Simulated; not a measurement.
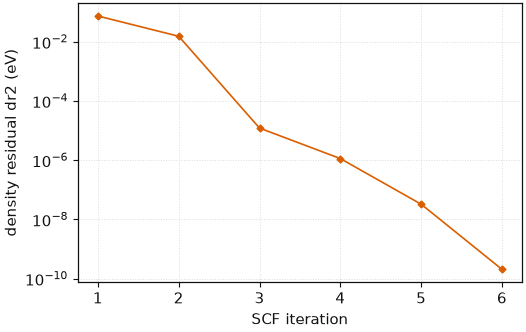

The plot shows the SCF iterations of a calculation: density residual dr2. The starting density is a sum of atomic densities corrected by a trained network.

Si (1 atom in the cell), run with an electronic-structure code.

```
crystal:
  lattice:
    - [2.4895156742, 0.0, 0.0]
    - [-1.2447578371, 2.1559838169, 0.0]
    - [0.0, 0.0, 2.3430366705]
  atoms:
    - { symbol: Si, position: [0.0, 0.0, 0.0] }
basis:
  ecutwfc: "50 eV"
kpoints:
  mp_grid: { grid: [24, 24, 20] }
hamiltonian:
  xc: pbe
scf:
  occupations: { method: gaussian, width: 0.15 }
  max_iter: 100
output:
  forces: true
  eigenvalues: true
  stress: true
```

Launched with:
```bash
dft run input.yaml --threads 1 --pin off --max-ram 2560MiB --backend cpu --events-out ev --progress --plain --runs-dir out
```

Q: Was self-consistency reached?

A: The run converged; it took 6 iterations. The residual falls at every step. The program put off closing at iteration 5, as it still lacked some of its checks.

Q: What is the residual at the start and at the end?

A: It starts near 0.07 and ends near 2 × 10⁻¹⁰ eV.

Q: Is anything amiss with this input?

A: The input holds a fault (a cutoff far too low). The SCF closed all the same, which doesn't make the results meaningful for the real system.

The run behind this took 1.1 s (wall time) on one thread of Intel Xeon at 2.7 GHz, with a peak memory of 0.27 GiB. The host was shared with other jobs. The program was a development build.
